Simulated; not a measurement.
**GeH₇NSn: a spread of methods and bases**

How do the results and run time of GeH₇NSn respond when the settings are drawn wide?

Program: an electronic-structure code, Gaussian basis. Level of theory: the settings change from run to run. These are calculated values, not measurements.

### 1 The geometry

An earlier PBE0-D4 in a triple-zeta def2 set relaxation fixed the geometry. Sn takes a core potential in def2 sets; no spin-orbit term is included.

SMILES `[NH2][GeH2][SnH3]`, 10 atoms, charge 0, spin multiplicity 1.

Atoms are counted from 1 here; the program's logs count them from 0.

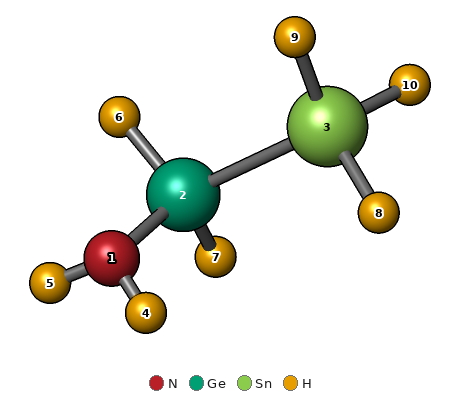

The geometry (nitrogen red, germanium teal, tin green, hydrogen amber); atoms are numbered from 1 in the order of the file.

Geometry (Å):

```mol
GeH7NSn
  3D, bonds by distance, orders not assigned

 10  9  0  0  0  0  0  0  0  0999 V2000
   -1.6787    0.5043   -0.7911 N   0  0
    0.1067    0.8630   -0.4667 Ge  0  0
    0.9801   -1.0329    1.0803 Sn  0  0
   -1.8330   -0.3743   -1.2674 H   0  0
   -2.1459    1.2317   -1.3167 H   0  0
    0.1442    2.2369    0.2269 H   0  0
    0.9712    0.9619   -1.7510 H   0  0
    0.5351   -2.5533    0.4377 H   0  0
    0.3201   -0.8995    2.6476 H   0  0
    2.6832   -0.9889    1.2034 H   0  0
  1  2  8  0
  2  3  8  0
  1  4  8  0
  1  5  8  0
  2  6  8  0
  2  7  8  0
  3  8  8  0
  3  9  8  0
  3 10  8  0
M  END
```

### 2 CAM-B3LYP/STO-3G

This run has unrestricted orbitals, D3(BJ) dispersion.

Input file in.yaml:

```yaml
crystal:
  periodic: [false, false, false]
  atoms:
    - {symbol: N, position_ang: [-1.678685, 0.504306, -0.791100]}
    - {symbol: Ge, position_ang: [0.106729, 0.863048, -0.466675]}
    - {symbol: Sn, position_ang: [0.980109, -1.032853, 1.080316]}
    - {symbol: H, position_ang: [-1.833005, -0.374330, -1.267356]}
    - {symbol: H, position_ang: [-2.145887, 1.231705, -1.316654]}
    - {symbol: H, position_ang: [0.144151, 2.236906, 0.226932]}
    - {symbol: H, position_ang: [0.971248, 0.961855, -1.751048]}
    - {symbol: H, position_ang: [0.535095, -2.553294, 0.437719]}
    - {symbol: H, position_ang: [0.320141, -0.899506, 2.647602]}
    - {symbol: H, position_ang: [2.683204, -0.988934, 1.203365]}
basis:
  gaussian: {orbitals: STO-3G}
magnetization: {spin_polarized: true, initial_magnetization: 0}
hamiltonian: {xc: {name: CAM-B3LYP}, dispersion: d3bj}
output: {forces: true}
```

Launch:

```console
dft run in.yaml --threads 4 --pin off --events-out ev --progress --plain --max-ram 10444MiB
```

Log, shortened:

```text
Functional definition: CAM-B3LYP
  name "CAM-B3LYP"
  cite "Yanai, Tew & Handy, Chem. Phys. Lett. 393, 51 (2004) doi:10.1016/j.cplett.2004.06.011"
  cite "Iikura, Tsuneda, Yanai & Hirao, J. Chem. Phys. 115, 3540 (2001) doi:10.1063/1.1383587"
  cite "Becke, Phys. Rev. A 38, 3098 (1988) doi:10.1103/PhysRevA.38.3098"
  cite "Lee, Yang & Parr, Phys. Rev. B 37, 785 (1988) doi:10.1103/PhysRevB.37.785"
  cite "Vosko, Wilk & Nusair, Can. J. Phys. 58, 1200 (1980) doi:10.1139/p80-159"
[...]
  # Exact exchange under (alpha + beta erf(omega r))/r, Becke's under what is left of 1/r.
[...]
709 factors; integrals over basis functions are off by at most 3.8e-5 eV
191 factors; integrals over basis functions are off by at most 1.5e-6 eV
[...]
mean field -219781.85346439 eV, -8076.8341413256 hartree, gradient 3.3e-5 eV, S^2 0.000000; 0 other end points of the search recorded, 0 dependent functions left out
[...]
reference -219781.85356373 eV, -8076.8341449760 hartree; 48, 48 occupied and 9, 9 virtual orbitals, 709 factors
Total energy: -219782.03569583 eV, -8076.8408382074 hartree
Atom 0 at    -1.678685     0.504306    -0.791100 Å, force     3.074611     0.812786     2.000078 eV/Å
Atom 1 at     0.106729     0.863048    -0.466675 Å, force    -0.238288     0.777188    -0.307199 eV/Å
Atom 2 at     0.980109    -1.032853     1.080316 Å, force     0.169702    -0.385905     0.240854 eV/Å
Atom 3 at    -1.833005    -0.374330    -1.267356 Å, force    -0.275155    -1.238289    -0.823038 eV/Å
Atom 4 at    -2.145887     1.231705    -1.316654 Å, force    -0.736057     0.983639    -0.889936 eV/Å
Atom 5 at     0.144151     2.236906     0.226932 Å, force    -0.100362    -2.108454    -1.181645 eV/Å
Atom 6 at     0.971248     0.961855    -1.751048 Å, force    -1.376124    -0.058305     1.873873 eV/Å
Atom 7 at     0.535095    -2.553294     0.437719 Å, force     0.362188     1.284815     0.510030 eV/Å
Atom 8 at     0.320141    -0.899506     2.647602 Å, force     0.534432    -0.070443    -1.298872 eV/Å
Atom 9 at     2.683204    -0.988934     1.203365 Å, force    -1.414947     0.002968    -0.124145 eV/Å
Dipole moment:     0.093131    -0.001744    -0.234345 e Å
```

Wall time 1.5 s (4 threads of Arm Neoverse V2, shared host); peak memory 0.26 GiB.

Largest force 3.757 eV/Å, dipole 1.21 D, ⟨S²⟩ 0.000.

### 3 rPW86-PBE/def2-mTZVP

Set apart from the defaults: a grid of angular degree 23, relativity set to none, the search for lower states set to full.

in.yaml, as its differences from that of step 2:

```diff
@@ -14,5 +14,4 @@
 basis:
-  gaussian: {orbitals: STO-3G}
-magnetization: {spin_polarized: true, initial_magnetization: 0}
-hamiltonian: {xc: {name: CAM-B3LYP}, dispersion: d3bj}
-output: {forces: true}
+  gaussian: {orbitals: def2-mTZVP, final_grid: {core_spheres: 8, valence_spheres: 7, degree: 23}}
+hamiltonian: {xc: {name: rPW86-PBE}, pseudopotentials: {relativity: none}}
+scf: {lower_state_search: full}
```

Launched as before.

Log:

```text
Functional definition: rPW86-PBE
  name "rPW86-PBE"
  cite "Murray, Lee & Langreth, J. Chem. Theory Comput. 5, 2754 (2009) doi:10.1021/ct900365q"
  cite "Perdew, Burke & Ernzerhof, Phys. Rev. Lett. 77, 3865 (1996) doi:10.1103/PhysRevLett.77.3865"
  parent pbe
  exchange = rpw86_x
  correlation = pbe_c
1166 factors; their error is unknown
mean field evaluation 1: about -63974.1380 eV, gradient 8.0e1 eV
mean field evaluation 2: about -63895.9740 eV, gradient 1.5e2 eV
mean field evaluation 4: about -63985.0163 eV, gradient 1.6e1 eV
mean field evaluation 8: about -63985.3871 eV, gradient 1.0e-1 eV
mean field evaluation 16: about -63985.3596 eV, gradient 4.3e-4 eV
mean field -63985.35958633 eV, -2351.4185939632 hartree, gradient 2.1e-5 eV, S^2 0.000000; 0 other end points of the search recorded, 0 dependent functions left out
reference -63985.35973914 eV, -2351.4185995790 hartree; 34, 34 occupied and 78, 78 virtual orbitals, 1166 factors
Total energy: -63985.35973914 eV, -2351.4185995790 hartree
```

It took 0.8 s on 4 threads of Arm Neoverse V2, shared host.

### 4 r2SCAN50/def2-SVP

This run has atoms shaken by 0.08 Å, a point charge of -1.00 e beside it.

Input file in.yaml:

```yaml
crystal:
  periodic: [false, false, false]
  atoms:
    - {symbol: N, position_ang: [-1.722696, 0.426350, -0.729153]}
    - {symbol: Ge, position_ang: [0.233993, 0.811876, -0.435661]}
    - {symbol: Sn, position_ang: [0.998657, -1.037793, 1.113798]}
    - {symbol: H, position_ang: [-1.803979, -0.299917, -1.129550]}
    - {symbol: H, position_ang: [-2.128254, 1.334516, -1.278653]}
    - {symbol: H, position_ang: [0.115472, 2.291833, 0.247533]}
    - {symbol: H, position_ang: [0.905139, 1.083828, -1.845513]}
    - {symbol: H, position_ang: [0.438123, -2.661270, 0.491822]}
    - {symbol: H, position_ang: [0.307385, -0.829616, 2.595507]}
    - {symbol: H, position_ang: [2.641779, -1.120712, 1.278299]}
basis:
  gaussian: {orbitals: def2-SVP, point_charges: [{charge: -1.00, position_ang: [6.695, 0.340, -0.117]}]}
hamiltonian: {xc: {name: r2SCAN50}}
output: {forces: true}
```

The command is unchanged.

Log, shortened:

```text
Functional definition: r2SCAN50
  name "r2SCAN50"
  cite "Bursch, Neugebauer, Ehlert & Grimme, J. Chem. Phys. 156, 134105 (2022) doi:10.1063/5.0086040"
  cite "Furness, Kaplan, Ning, Perdew & Sun, J. Phys. Chem. Lett. 11, 8208 (2020) doi:10.1021/acs.jpclett.0c02405"
  cite "Furness, Kaplan, Ning, Perdew & Sun, J. Phys. Chem. Lett. 11, 9248 (2020) doi:10.1021/acs.jpclett.0c03077"
  parent r2scan
[...]
1154 factors; integrals over basis functions are off by at most 1.3e-3 eV
[...]
mean field -63941.52786703 eV, -2349.8078079891 hartree, gradient 5.7e-5 eV, S^2 0.000000; 0 other end points of the search recorded, 0 dependent functions left out
[...]
reference -63941.52787462 eV, -2349.8078082680 hartree; 34, 34 occupied and 73, 73 virtual orbitals, 1154 factors
Total energy: -63941.52787462 eV, -2349.8078082680 hartree
Atom 0 at    -1.722696     0.426350    -0.729153 Å, force     2.938129    17.104111     6.438269 eV/Å
Atom 1 at     0.233993     0.811876    -0.435661 Å, force    -2.765972     1.689101    -0.910927 eV/Å
Atom 2 at     0.998657    -1.037793     1.113798 Å, force    -0.147622    -1.691011    -0.902697 eV/Å
Atom 3 at    -1.803979    -0.299917    -1.129550 Å, force    -1.890680   -12.917949    -7.850756 eV/Å
Atom 4 at    -2.128254     1.334516    -1.278653 Å, force     1.330499    -3.827485     1.724752 eV/Å
Atom 5 at     0.115472     2.291833     0.247533 Å, force     0.275945    -1.425532    -0.473261 eV/Å
Atom 6 at     0.905139     1.083828    -1.845513 Å, force    -0.172067    -0.376345     0.839712 eV/Å
Atom 7 at     0.438123    -2.661270     0.491822 Å, force     0.331598     1.312364     0.400266 eV/Å
Atom 8 at     0.307385    -0.829616     2.595507 Å, force    -0.438158     0.143804     0.699102 eV/Å
Atom 9 at     2.641779    -1.120712     1.278299 Å, force     0.586807    -0.006146     0.029498 eV/Å
Dipole moment:     0.447639     0.029478    -0.159982 e Å
```

Wall time 2.8 s (4 threads of Arm Neoverse V2, shared host); peak memory 0.27 GiB.

Largest force 18.510 eV/Å, dipole 2.29 D.

### 5 MP2/def2-TZVP

This run has atoms shaken by 0.03 Å, the search for lower states set to off.

Input file in.yaml:

```yaml
crystal:
  periodic: [false, false, false]
  atoms:
    - {symbol: N, position_ang: [-1.655530, 0.542201, -0.771842]}
    - {symbol: Ge, position_ang: [0.077546, 0.897919, -0.480835]}
    - {symbol: Sn, position_ang: [1.004847, -0.992755, 1.079348]}
    - {symbol: H, position_ang: [-1.807764, -0.366050, -1.291089]}
    - {symbol: H, position_ang: [-2.160555, 1.219898, -1.369288]}
    - {symbol: H, position_ang: [0.165537, 2.194813, 0.192358]}
    - {symbol: H, position_ang: [0.950176, 0.948014, -1.760504]}
    - {symbol: H, position_ang: [0.563879, -2.603411, 0.386914]}
    - {symbol: H, position_ang: [0.307379, -0.917120, 2.645821]}
    - {symbol: H, position_ang: [2.639819, -0.950521, 1.203529]}
basis:
  gaussian: {orbitals: def2-TZVP}
hamiltonian: {xc: {name: HF}}
correlation: {method: mp2}
scf: {lower_state_search: off}
output: {forces: true}
```

The command is unchanged.

Log, shortened:

```text
Functional definition: HF
  name "HF"
  cite "Fock, Z. Phys. 61, 126 (1930) doi:10.1007/BF01340294"
  parent pbe
[...]
1348 factors; integrals over basis functions are off by at most 1.1e-3 eV
[...]
mean field -63871.89822157 eV, -2347.2489657150 hartree, gradient 1.2e-6 eV, S^2 0.000000; 0 other end points of the search recorded, 0 dependent functions left out
14 core orbitals not correlated: weight in the atoms' cores, before any rotation towards them, 1.000 or more for the frozen orbitals, at most 0.000 for the correlated occupied ones
reference -63871.89822157 eV, -2347.2489657150 hartree; 20, 20 occupied and 137, 137 virtual orbitals, 1348 factors
second order -21.68717362 eV of doubles, -0.00000000 eV of singles
[...]
Total energy: -63893.58539518 eV, -2348.0459546453 hartree
Atom 0 at    -1.655530     0.542201    -0.771842 Å, force    -2.176465    -1.288681    -1.799965 eV/Å
Atom 1 at     0.077546     0.897919    -0.480835 Å, force     1.557777    -1.252745    -0.216642 eV/Å
Atom 2 at     1.004847    -0.992755     1.079348 Å, force    -1.499890    -0.934498    -0.505685 eV/Å
Atom 3 at    -1.807764    -0.366050    -1.291089 Å, force     0.339208     1.179479     0.987834 eV/Å
Atom 4 at    -2.160555     1.219898    -1.369288 Å, force     0.495397    -0.215601     0.617692 eV/Å
Atom 5 at     0.165537     2.194813     0.192358 Å, force     0.046868     1.235256     0.589152 eV/Å
Atom 6 at     0.950176     0.948014    -1.760504 Å, force    -0.075775     0.024885     0.109586 eV/Å
Atom 7 at     0.563879    -2.603411     0.386914 Å, force     0.322910     1.223517     0.514607 eV/Å
Atom 8 at     0.307379    -0.917120     2.645821 Å, force     0.177266    -0.008278    -0.371541 eV/Å
Atom 9 at     2.639819    -0.950521     1.203529 Å, force     0.812705     0.036666     0.074962 eV/Å
Dipole moment:    -0.057728     0.131304    -0.292998 e Å
Checks for a lower state left out: starts, cluster_reference, orbital_swaps, neighbouring_geometries, increment
```

It took 4.6 s on 4 threads of Arm Neoverse V2, shared host; peak memory 0.55 GiB.

Largest force 3.104 eV/Å, dipole 1.57 D.

[end of part 1 of 2]
